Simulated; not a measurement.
# Na2HgH4: one candidate of a structure search, part 2 of 2

The task: take a trial cell of Na2HgH4 to zero force and stress.

DFT PBE, scalar-relativistic, plane waves, PAW.

**4. Full relaxation**

The end of the coarse run is made exact in the group found at a tolerance of 0.06 Å and reduced to its primitive cell.

input.yaml reads:

```yaml
crystal:
  lattice:
    - [5.2504180481, 0.0, 0.0]
    - [0.0, 5.2504180481, 0.0]
    - [0.0, 0.0, 4.4649731732]
  atoms:
    - { symbol: Na, position: [0.0, 0.5, 0.5] }
    - { symbol: Na, position: [0.5, 0.0, 0.5] }
    - { symbol: Hg, position: [0.0, 0.0, 0.0] }
    - { symbol: H, position: [0.7932408001, 0.7932408001, 0.2181584061] }
    - { symbol: H, position: [0.2067591999, 0.2067591999, 0.2181584061] }
    - { symbol: H, position: [0.2067591999, 0.7932408001, 0.7818415939] }
    - { symbol: H, position: [0.7932408001, 0.2067591999, 0.7818415939] }
basis:
  ecutwfc: 420
kpoints:
  mp_grid: { grid: [4, 4, 6] }
hamiltonian:
  xc: pbe
scf:
  occupations: { method: gaussian, width: 0.02 }
output:
  forces: true
  stress: true
  eigenvalues: true
relax:
  adjacent_minimum: "off"
  f_tol: 0.01
  max_steps: 80
  cell: { stress_tol: 0.05 }
```

Run with:

```
> dft run input.yaml --threads 1 --pin off --max-ram 2048MiB --backend cpu --events-out ev --progress --plain --runs-dir out
```

Standard output:

```text
Warning: RAYON_NUM_THREADS=1 ignored (pool sized by the plan → 1); use --threads N
Engine: dft, x86_64-unknown-linux-gnu
Pseudopotentials: kind: paw
Pseudopotential: Na, paw, valence charge 9, recommended cutoff 420 eV (normal), Na.paw
Pseudopotential: Hg, paw, valence charge 20, recommended cutoff 420 eV (normal), Hg.paw
Pseudopotential: H, paw, valence charge 1, recommended cutoff 420 eV (normal), H.paw
Functional definition: PBE
  parameter kappa = 0.804
  parameter beta = 0.06672455060314922
  exchange = pbe_x(kappa = kappa, mu = beta*pi^2/3)
  correlation = pbe_c(beta = beta)
Crystal: 7 atoms, lattice volume = 123.085 Å³
Basis set: ecut = 420 eV, 2423 PW (Γ), exchange–correlation on 72×72×60 points (8 copies of the dense FFT grid, shifted against one another)
Bands: 28, of which v1, the nominal top of the filled ones, is band 21 counted from 1 (20 counted from 0)
Symmetry: 8 space group operations
Space group: P-42m (ITA 111), of the structure as read, at distance tolerance 5.0e-5 Å
k-points: 24 of 96 (time reversal used)
Non-local potential: Na, projectors of the file, l = 0: 3, l = 1: 2, l = 2: 1
Non-local potential: Hg, projectors of the file, l = 0: 3, l = 1: 2, l = 2: 2, l = 3: 1
Non-local potential: H, projectors of the file, l = 0: 2, l = 1: 1
PAW form: soft (Blöchl's): semilocal exchange-correlation on the pseudo side does not see the compensation charge
PAW one-centre angular grid: Na, 110 points (default); XC on 64 Gauss nodes
PAW one-centre angular grid: Hg, 590 points (default); XC on 64 Gauss nodes
PAW one-centre angular grid: H, 110 points (default); XC on 64 Gauss nodes
Initial density: superposition of atomic densities (neutral atoms: chi_scale 0, normalization atom), corrected by the library's trained network
Initial wavefunctions: pseudopotential atomic-orbital guess
Functional: x = pbe(κ = 0.804, μ = 0.2195149727645171), c = pbe(β = 0.06672455060314922)
SCF iter   1: F=—  HF=-16849.687920 eV  |F-HF|=—  |Δ(HF+E_count)|=         —  Δρ=2.49e-3  dr2=9.94e-3  ethr=1.77e-3  ⟨swp⟩=6.7  Hψ=2977  notcnv=0
preconditioner: auto → Resta (q_TF=auto, 2.281 Å⁻¹)  ε∞=2.9  [insulator: Δε(μ)=2.605 eV  Ē_g=10.387 eV  σ=0.020 eV  W_gap=1.00  n_scr=26 (ndim 8)  ℏωp=14.2 eV  f_vac=0.244  D(μ)=0.00/eV (n_scr^D=0)  ε∞_Penn≈2.9]
SCF iter   2: F=—  HF=-16849.692575 eV  |F-HF|=—  |Δ(HF+E_count)|=   4.65e-3  Δρ=1.51e-3  dr2=4.82e-3  ethr=2.37e-5  ⟨swp⟩=2.0  Hψ=1156  notcnv=0  defer=55
SCF iter   3: F=—  HF=-16849.696380 eV  |F-HF|=—  |Δ(HF+E_count)|=   3.81e-3  Δρ=5.92e-4  dr2=7.07e-4  ethr=1.15e-5  ⟨swp⟩=2.0  Hψ=864  notcnv=0  defer=55
SCF iter   4: F=—  HF=-16849.696660 eV  |F-HF|=—  |Δ(HF+E_count)|=   2.80e-4  Δρ=2.68e-4  dr2=8.89e-5  ethr=1.68e-6  ⟨swp⟩=2.0  Hψ=944  notcnv=0  defer=55
SCF iter   5: F=—  HF=-16849.696802 eV  |F-HF|=—  |Δ(HF+E_count)|=   1.42e-4  Δρ=8.49e-5  dr2=1.63e-5  ethr=2.12e-7  ⟨swp⟩=2.0  Hψ=870  notcnv=0  defer=55
SCF iter   6: F=—  HF=-16849.696809 eV  |F-HF|=—  |Δ(HF+E_count)|=   7.30e-6  Δρ=2.77e-5  dr2=1.59e-6  ethr=3.89e-8  ⟨swp⟩=2.0  Hψ=737  notcnv=0  defer=55
SCF iter   7: F=-16849.696811 eV  HF=-16849.696811 eV  |F-HF|=3.50e-8  |Δ(HF+E_count)|=   1.34e-6  Δρ=4.01e-6  dr2=2.53e-8  ethr=2.38e-10  ⟨swp⟩=8.2  Hψ=3227  notcnv=0
SCF 1 converged in 7 iterations: F = -16849.696811 eV  dr2 = 2.53e-8
relax step   1: F+E_penalty+E_count = -16849.69681061 eV  Δ(F+E_penalty+E_count) = +0.000e0 eV  max|allowed force component| = 2.707e-3 eV/Å  Δτ_max = 0.0000 Å  P = +0.145 GPa  Ω = 123.085 Å³  (7 SCF iters, dr2 threshold 1.00e-7 eV, accepted)
Crystal: 7 atoms, lattice volume = 124.342 Å³
Basis set: ecut = 420 eV, 2463 PW (Γ), exchange–correlation on 72×72×60 points (8 copies of the dense FFT grid, shifted against one another)
Initial density: handed on by an earlier stage of this run
Initial wavefunctions: those handed on with the density
iter 1 solved again at ethr=4.79e-6 eV; its pass at ethr=3.10e-3 eV (dr2=2.01e-3 eV) is discarded
SCF iter   1: F=—  HF=-16849.698275 eV  |F-HF|=—  |Δ(HF+E_count)|=         —  Δρ=1.07e-3  dr2=2.03e-3  ethr=4.79e-6  ⟨swp⟩=2.0  Hψ=3357  notcnv=0
preconditioner: auto → Resta (q_TF=auto, 2.277 Å⁻¹)  ε∞=2.8  [insulator: Δε(μ)=2.646 eV  Ē_g=10.392 eV  σ=0.020 eV  W_gap=1.00  n_scr=26 (ndim 8)  ℏωp=14.1 eV  f_vac=0.245  D(μ)=0.00/eV (n_scr^D=0)  ε∞_Penn≈2.8]
SCF iter   2: F=—  HF=-16849.697773 eV  |F-HF|=—  |Δ(HF+E_count)|=   5.02e-4  Δρ=4.80e-4  dr2=2.69e-4  ethr=4.79e-6  ⟨swp⟩=2.0  Hψ=863  notcnv=0
SCF iter   3: F=—  HF=-16849.697725 eV  |F-HF|=—  |Δ(HF+E_count)|=   4.76e-5  Δρ=1.36e-4  dr2=2.33e-5  ethr=6.40e-7  ⟨swp⟩=2.0  Hψ=729  notcnv=0
SCF iter   4: F=—  HF=-16849.697799 eV  |F-HF|=—  |Δ(HF+E_count)|=   7.32e-5  Δρ=2.83e-5  dr2=1.53e-6  ethr=5.54e-8  ⟨swp⟩=2.0  Hψ=764  notcnv=0
SCF iter   5: F=-16849.697801 eV  HF=-16849.697800 eV  |F-HF|=1.94e-7  |Δ(HF+E_count)|=   1.91e-6  Δρ=7.45e-6  dr2=1.19e-7  ethr=3.23e-10  ⟨swp⟩=4.1  Hψ=2995  notcnv=0
SCF 2 converged in 5 iterations: F = -16849.697801 eV  dr2 = 1.19e-7
relax step   2: F+E_penalty+E_count = -16849.69780068 eV  Δ(F+E_penalty+E_count) = -9.901e-4 eV  max|allowed force component| = 3.195e-3 eV/Å  Δτ_max = 0.0140 Å  P = +0.038 GPa  Ω = 124.342 Å³  energy of the carried Pulay correction = -5.742e-4 eV  (5 SCF iters, dr2 threshold 1.36e-7 eV, accepted)
Crystal: 7 atoms, lattice volume = 124.703 Å³
Basis set: ecut = 420 eV, 2455 PW (Γ), exchange–correlation on 72×72×60 points (8 copies of the dense FFT grid, shifted against one another)
iter 1 solved again at ethr=5.88e-7 eV; its pass at ethr=3.10e-3 eV (dr2=2.47e-4 eV) is discarded
SCF iter   1: F=—  HF=-16849.697868 eV  |F-HF|=—  |Δ(HF+E_count)|=         —  Δρ=2.89e-4  dr2=1.47e-4  ethr=5.88e-7  ⟨swp⟩=2.9  Hψ=3305  notcnv=0
preconditioner: auto → Resta (q_TF=auto, 2.276 Å⁻¹)  ε∞=2.9  [insulator: Δε(μ)=2.609 eV  Ē_g=10.358 eV  σ=0.020 eV  W_gap=1.00  n_scr=26 (ndim 8)  ℏωp=14.1 eV  f_vac=0.245  D(μ)=0.00/eV (n_scr^D=0)  ε∞_Penn≈2.9]
SCF iter   2: F=—  HF=-16849.697842 eV  |F-HF|=—  |Δ(HF+E_count)|=   2.59e-5  Δρ=1.25e-4  dr2=1.79e-5  ethr=3.50e-7  ⟨swp⟩=2.0  Hψ=887  notcnv=0
SCF iter   3: F=—  HF=-16849.697895 eV  |F-HF|=—  |Δ(HF+E_count)|=   5.27e-5  Δρ=4.54e-5  dr2=2.84e-6  ethr=4.27e-8  ⟨swp⟩=2.3  Hψ=863  notcnv=0
SCF iter   4: F=—  HF=-16849.697907 eV  |F-HF|=—  |Δ(HF+E_count)|=   1.28e-5  Δρ=1.24e-5  dr2=3.67e-7  ethr=6.75e-9  ⟨swp⟩=2.0  Hψ=792  notcnv=0
SCF iter   5: F=—  HF=-16849.697908 eV  |F-HF|=—  |Δ(HF+E_count)|=   5.75e-7  Δρ=4.53e-6  dr2=3.16e-8  ethr=8.74e-10  ⟨swp⟩=2.0  Hψ=883  notcnv=0
SCF iter   6: F=-16849.697908 eV  HF=-16849.697908 eV  |F-HF|=9.35e-10  |Δ(HF+E_count)|=   3.53e-8  Δρ=1.04e-6  dr2=1.37e-9  ethr=4.17e-11  ⟨swp⟩=5.1  Hψ=2490  notcnv=0
SCF 3 converged in 6 iterations: F = -16849.697908 eV  dr2 = 1.37e-9
relax step   3: F+E_penalty+E_count = -16849.69790800 eV  Δ(F+E_penalty+E_count) = -1.073e-4 eV  max|allowed force component| = 1.843e-3 eV/Å  Δτ_max = 0.0014 Å  P = -0.018 GPa  Ω = 124.703 Å³  energy of the carried Pulay correction = -7.387e-4 eV  (6 SCF iters, dr2 threshold 1.75e-8 eV, accepted)
Crystal: 7 atoms, lattice volume = 124.620 Å³
iter 1 solved again at ethr=9.25e-8 eV; its pass at ethr=3.10e-3 eV (dr2=3.89e-5 eV) is discarded
SCF iter   1: F=—  HF=-16849.697923 eV  |F-HF|=—  |Δ(HF+E_count)|=         —  Δρ=1.04e-4  dr2=1.42e-5  ethr=9.25e-8  ⟨swp⟩=2.0  Hψ=3268  notcnv=0
preconditioner: auto → Resta (q_TF=auto, 2.276 Å⁻¹)  ε∞=2.9  [insulator: Δε(μ)=2.592 eV  Ē_g=10.351 eV  σ=0.020 eV  W_gap=1.00  n_scr=26 (ndim 8)  ℏωp=14.1 eV  f_vac=0.245  D(μ)=0.00/eV (n_scr^D=0)  ε∞_Penn≈2.9]
SCF iter   2: F=—  HF=-16849.697984 eV  |F-HF|=—  |Δ(HF+E_count)|=   6.13e-5  Δρ=5.21e-5  dr2=2.90e-6  ethr=3.37e-8  ⟨swp⟩=2.0  Hψ=871  notcnv=0
SCF iter   3: F=—  HF=-16849.697982 eV  |F-HF|=—  |Δ(HF+E_count)|=   2.46e-6  Δρ=1.55e-5  dr2=2.70e-7  ethr=6.91e-9  ⟨swp⟩=2.0  Hψ=797  notcnv=0
SCF iter   4: F=—  HF=-16849.697982 eV  |F-HF|=—  |Δ(HF+E_count)|=   9.00e-8  Δρ=3.41e-6  dr2=2.05e-8  ethr=6.42e-10  ⟨swp⟩=2.0  Hψ=1141  notcnv=0
SCF iter   5: F=—  HF=-16849.697982 eV  |F-HF|=—  |Δ(HF+E_count)|=   3.12e-8  Δρ=8.60e-7  dr2=1.62e-9  ethr=4.88e-11  ⟨swp⟩=2.0  Hψ=882  notcnv=0
SCF iter   6: F=-16849.697982 eV  HF=-16849.697982 eV  |F-HF|=3.64e-11  |Δ(HF+E_count)|=   2.18e-9  Δρ=2.57e-7  dr2=6.37e-11  ethr=1.00e-12  ⟨swp⟩=3.0  Hψ=2736  notcnv=0
SCF 4 converged in 6 iterations: F = -16849.697982 eV  dr2 = 6.37e-11
relax step   4: F+E_penalty+E_count = -16849.69798211 eV  Δ(F+E_penalty+E_count) = -7.411e-5 eV  max|allowed force component| = 5.835e-4 eV/Å  Δτ_max = 0.0009 Å  P = -0.005 GPa  Ω = 124.620 Å³  energy of the carried Pulay correction = -7.017e-4 eV  (6 SCF iters, accepted)
Initial wavefunctions: pseudopotential atomic-orbital guess (no wavefunctions were taken with the density)
iter 1 solved again at ethr=2.18e-7 eV; its pass at ethr=3.10e-3 eV (dr2=9.15e-5 eV) is discarded
SCF iter   1: F=—  HF=-16849.691935 eV  |F-HF|=—  |Δ(HF+E_count)|=         —  Δρ=2.62e-4  dr2=5.22e-6  ethr=2.18e-7  ⟨swp⟩=3.0  Hψ=4706  notcnv=0
preconditioner: auto → Resta (q_TF=auto, 2.276 Å⁻¹)  ε∞=2.9  [insulator: Δε(μ)=2.600 eV  Ē_g=10.356 eV  σ=0.020 eV  W_gap=1.00  n_scr=26 (ndim 8)  ℏωp=14.1 eV  f_vac=0.245  D(μ)=0.00/eV (n_scr^D=0)  ε∞_Penn≈2.9]
SCF iter   2: F=—  HF=-16849.696765 eV  |F-HF|=—  |Δ(HF+E_count)|=   4.83e-3  Δρ=1.31e-4  dr2=6.05e-7  ethr=1.24e-8  ⟨swp⟩=2.0  Hψ=1175  notcnv=0
SCF iter   3: F=—  HF=-16849.698360 eV  |F-HF|=—  |Δ(HF+E_count)|=   1.59e-3  Δρ=5.58e-5  dr2=3.23e-7  ethr=1.44e-9  ⟨swp⟩=2.2  Hψ=1161  notcnv=0
SCF iter   4: F=—  HF=-16849.698689 eV  |F-HF|=—  |Δ(HF+E_count)|=   3.29e-4  Δρ=9.39e-6  dr2=6.90e-8  ethr=7.69e-10  ⟨swp⟩=2.0  Hψ=890  notcnv=0
SCF iter   5: F=—  HF=-16849.698697 eV  |F-HF|=—  |Δ(HF+E_count)|=   7.30e-6  Δρ=1.33e-6  dr2=5.73e-9  ethr=1.64e-10  ⟨swp⟩=2.0  Hψ=880  notcnv=0
SCF iter   6: F=—  HF=-16849.698697 eV  |F-HF|=—  |Δ(HF+E_count)|=   5.91e-8  Δρ=3.44e-7  dr2=6.44e-10  ethr=1.36e-11  ⟨swp⟩=2.0  Hψ=799  notcnv=0
SCF iter   7: F=-16849.698697 eV  HF=-16849.698697 eV  |F-HF|=7.28e-11  |Δ(HF+E_count)|=   1.15e-9  Δρ=1.04e-7  dr2=3.34e-11  ethr=1.00e-12  ⟨swp⟩=3.0  Hψ=2475  notcnv=0
SCF 5 converged in 7 iterations: F = -16849.698697 eV  dr2 = 3.34e-11
relax step   5: F+E_penalty+E_count = -16849.69869682 eV  Δ(F+E_penalty+E_count) = -7.147e-4 eV  max|allowed force component| = 5.405e-4 eV/Å  Δτ_max = 0.0000 Å  P = -0.002 GPa  Ω = 124.620 Å³  stress off target by 9.25e-3 GPa  SCF on the basis re-selected at this cell (its energy is not comparable with the rows above)  (7 SCF iters)
basis re-selected at this cell: Δ(F+E_penalty+E_count) = -7.147e-4 eV, ΔP = +0.003 GPa vs the last step (what re-selecting the basis moved, of the pressure what is left beyond the Pulay correction that the steps carried, after the strain that the cell walked since its last selection, with what the two solves' SCF thresholds leave and, on support functions, any second-order correction that the steps lacked; it is no measure of the basis error at this ecutwfc). This SCF's stress stands 9.25e-3 GPa from its target on what of the cell is left free (relax.cell.stress_tol is 5.00e-2 GPa) and its largest allowed force component is 5.41e-4 eV/Å (relax.f_tol is 1.00e-2 eV/Å): within both
SCF converged after 7 iterations
Free energy (F): -16849.698697 eV
Harris-Foulkes:  -16849.698697 eV  (|F-HF|=7.28e-11)
Internal energy: -16849.698697 eV  (E = F + TS)
E sigma→0 (E₀):  -16849.698697 eV
Fermi energy:    3.113279 eV
--- Per-component energies (eV) ---
  E_band       = -1082.710727
  E_kinetic    = 895.881550
  E_local      = -7080.089837  (includes V_loc(G=0)·N_el)
  E_nonlocal   = 305.697239
  E_hartree    = 2861.582965
  E_xc         = -334.106140
  E_vxc        = -408.618794  (∫ρ·V_xc dr)
  E_paw        = -10470.126866  (= ΣΔE_a)
  E_vpaw       = -518.743429  (= ΣTr[D̂ρ^β])
  E_aug_tail   = -0.003756  (compensation charges beyond the density's cutoff)
  E_ewald      = -3028.533851
  E_smearing   = -0.000000  (= −TS)
  E_closure    = -0.000000  (closes the sum)
  Σ components = -16849.698697   (vs F -16849.698697, Δ=0.00e0)
--- Forces (eV/Å), atoms counted from 1 ---
  atom   1  Na     0.00000000    -0.00000000     0.00000000
  atom   2  Na    -0.00000000     0.00000000     0.00000000
  atom   3  Hg    -0.00000000    -0.00000000     0.00000000
  atom   4  H     -0.00054051    -0.00054051    -0.00011388
  atom   5  H      0.00054051     0.00054051    -0.00011388
  atom   6  H      0.00054051    -0.00054051     0.00011388
  atom   7  H     -0.00054051     0.00054051     0.00011388
  max |Σ_I F_I| component: 1.85e-17 eV/Å
--- Stress (GPa, compression-positive) ---
        0.002297       0.000000       0.000000
        0.000000       0.002297      -0.000000
        0.000000       0.000000      -0.009249
  P = ⅓ Tr σ = -0.0016 GPa (-0.016 kbar)
--- Band table (eV; the first three rows and the last of 24) ---
  k-point 0: bands = ["-111.9833", "-60.4185", "-60.4185", "-60.4077", "-49.2564", "-49.2552", "-21.2124", "-21.2124", "-21.1666", "-21.1618", "-21.1481", "-21.1481", "-4.5176", "-4.4037", "-4.4037", "-4.2369", "-3.8261", "-3.8212", "0.7210", "0.7210", "1.8137", "4.4093", "6.8884", "8.3337", "9.2458", "9.8588", "9.9346", "9.9346"]
  k-point 1: bands = ["-111.9833", "-60.4185", "-60.4185", "-60.4077", "-49.2564", "-49.2552", "-21.2123", "-21.2123", "-21.1674", "-21.1624", "-21.1481", "-21.1481", "-4.5373", "-4.4243", "-4.4243", "-4.0833", "-3.8174", "-3.7754", "0.8312", "0.8312", "1.2325", "4.7660", "7.0819", "7.8578", "8.8675", "8.8675", "9.4357", "10.1398"]
  k-point 2: bands = ["-111.9833", "-60.4185", "-60.4185", "-60.4077", "-49.2564", "-49.2551", "-21.2122", "-21.2122", "-21.1691", "-21.1637", "-21.1480", "-21.1480", "-4.5488", "-4.4644", "-4.4644", "-3.9066", "-3.8097", "-3.4875", "0.1877", "1.0692", "1.0692", "5.5350", "7.6231", "7.6496", "7.6829", "7.6829", "8.3573", "9.0815"]
  k-point 23: bands = ["-111.9833", "-60.4185", "-60.4185", "-60.4077", "-49.2558", "-49.2558", "-21.2214", "-21.2006", "-21.1669", "-21.1669", "-21.1612", "-21.1378", "-4.5708", "-4.5310", "-4.5310", "-3.7596", "-3.7385", "-2.9817", "0.4307", "0.7006", "0.7006", "4.6079", "5.2916", "5.2916", "5.7729", "10.8993", "11.5284", "11.5284"]
--- Relaxed structure (4 steps of the walk, 4 accepted, 1 SCFs on fresh bases) ---
  F+E_penalty+E_count = -16849.69869682 eV   max|allowed force component| = 5.405e-4 eV/Å   (the final SCF, on the basis selected at the relaxed cell)
  cell:  # Å, volume = 124.6197 Å³
    - [5.300329896701044, 2.032819551397699e-34, 0.0]
    - [2.032819551397699e-34, 5.300329896701044, 9.147687981289645e-34]
    - [0.0, 7.779224636796845e-34, 4.4358916095735506]
  atoms:
    - { symbol: Na, position: [4.7199601470770296e-20, 0.5, 0.5000000000000001] }
    - { symbol: Na, position: [0.5, -2.9499750919231254e-21, 0.5000000000000001] }
    - { symbol: Hg, position: [4.719960147076978e-20, -2.9499750919231254e-21, -6.937825542623862e-21] }
    - { symbol: H, position: [0.7949975539094866, 0.7949975539094866, 0.21960699775981088] }
    - { symbol: H, position: [0.20500244609051335, 0.20500244609051335, 0.21960699775981088] }
    - { symbol: H, position: [0.20500244609051335, 0.7949975539094866, 0.780393002240189] }
    - { symbol: H, position: [0.7949975539094866, 0.20500244609051335, 0.780393002240189] }
```

Wall time 30 s (1 thread of Intel Xeon Platinum 8275CL at 3.00GHz (Skylake/Cascade Lake), shared host); peak memory 0.43 GiB.

Step by step:

```
step  energy from step 1 (eV/cell)  largest force component (eV/Å)  pressure (GPa)  volume (Å³)
   1                        0.0000                          0.0027            0.14       123.09
   2                       -0.0010                          0.0032            0.04       124.34
   3                       -0.0011                          0.0018           -0.02       124.70
   4                       -0.0012                          0.0006            0.00       124.62
   5                       -0.0019                          0.0005            0.00       124.62
```

Step 1 is the start. Step 5 repeats the geometry before it on a plane-wave basis chosen anew for that cell, so its energy need not be comparable with the rows above.

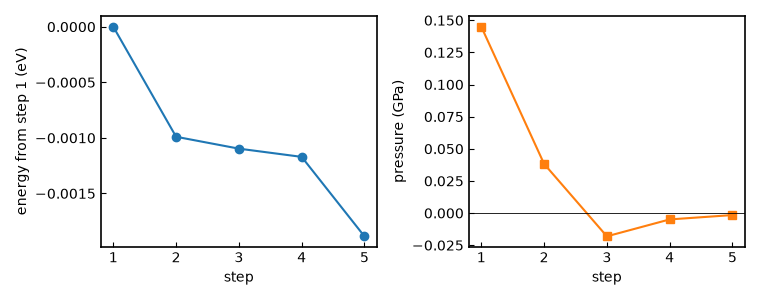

Energy and pressure along the relaxation.

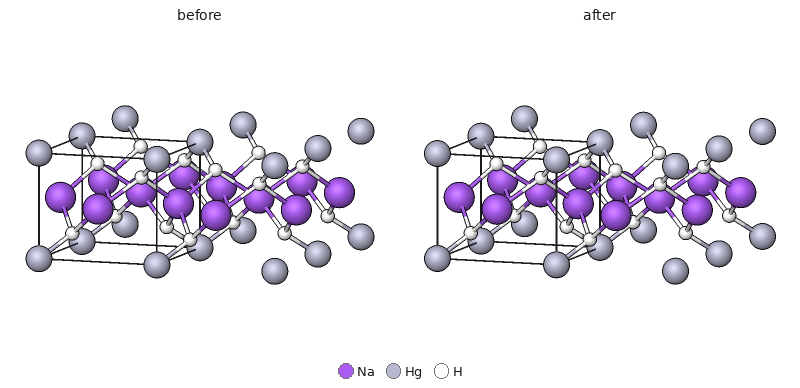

Before and after, at one scale. The change is too small to see at this scale.

|  | before | after | change |
| --- | --- | --- | --- |
| a (Å) | 5.250 | 5.300 | +1.0 % |
| b (Å) | 5.250 | 5.300 | +1.0 % |
| c (Å) | 4.465 | 4.436 | -0.7 % |
| volume (Å³/atom) | 17.58 | 17.80 | +1.2 % |
| shortest distance (Å) | 1.818 | 1.819 | +0.1 % |
| space group (0.01 Å) | P-42m | P-42m | same |

Forces and stress were held to the start's 8 operations: a distortion of lower symmetry was not tested.

**5. A run with other settings**

input.yaml: that of step 4 with these lines changed.

```diff
@@ -21,6 +21,7 @@
   occupations: { method: gaussian, width: 0.02 }
+  max_iter: 50
 output:
   forces: true
+  eigenvalues: true
   stress: true
-  eigenvalues: true
 relax:
@@ -30 +31,2 @@
   cell: { stress_tol: 0.05 }
+ENCUT: 400
```

Run with:

```
> dft run input.yaml --threads 1 --pin off --max-ram 2048MiB --backend cpu --events-out ev --progress --plain --runs-dir out
```

Standard output:

```text
Error: YAML parse error: error: line 32 column 1: unknown field `ENCUT`, expected one of crystal, accuracy, basis, kpoints, hamiltonian, magnetization, projection, total_charge, correlation, batch, efield, external_charges, scf, relax, neb, saddle, md, ramp, phonons, dielectric, real_time, elastic, magnetic_configurations, gw, evaluate, workflow, output, checkpoint, execution
  --> <input>:32:1
   |
30 |   max_steps: 80
31 |   cell: { stress_tol: 0.05 }
32 | ENCUT: 400
   | ^ unknown field `ENCUT`, expected one of crystal, accuracy, basis, kpoints, hamiltonian, magnetization, projection, total_charge, correlation, batch, efield, external_charges, scf, relax, neb, saddle, md, ramp, phonons, dielectric, real_time, elastic, magnetic_configurations, gw, evaluate, workflow, output, checkpoint, execution
```

It took 0.03 s on 1 thread of Intel Xeon Platinum 8275CL at 3.00GHz (Skylake/Cascade Lake), shared host; peak memory 0.03 GiB.

**6. Reading the log**

The run ended at the input check. The line that matters: «line 32 column 1: unknown field `ENCUT`, expected one of crystal, accuracy, basis, kpoints, hamiltonian, magnetization, ...»

Look at the input: ENCUT is 400. A setting was typed under another program's name, or in the wrong section.

What to do: delete ENCUT.

**7. Outcome**

What follows sums up all 2 parts. Changes of volume or cell count from the first structure of part 1.

```
                                                              quantity                                                                      value
                                symmetry at the end (tolerance 0.02 Å)                                                space group P-42m (No. 111)
                                                     conventional cell  a = 5.300 Å, b = 5.300 Å, c = 4.436 Å, α = 90.00°, β = 90.00°, γ = 90.00°
                                                                volume                                                              17.80 Å³/atom
energy over the elements (uncorrected; H, N, O, F and Cl as molecules)                                                              +0.01 eV/atom
                                                       gap on the mesh                                                                    2.59 eV
```

**Reading.** The space group P-42m (No. 111) is kept, and the volume per atom grows by 27.0 % from the first guess. The formation energy of this structure is too near zero to say whether it is bound against the elements. No finished test with a distortion of lower symmetry is shown, so the end may be a saddle point. These runs have no spin-orbit coupling; with Hg it would split and shift bands.
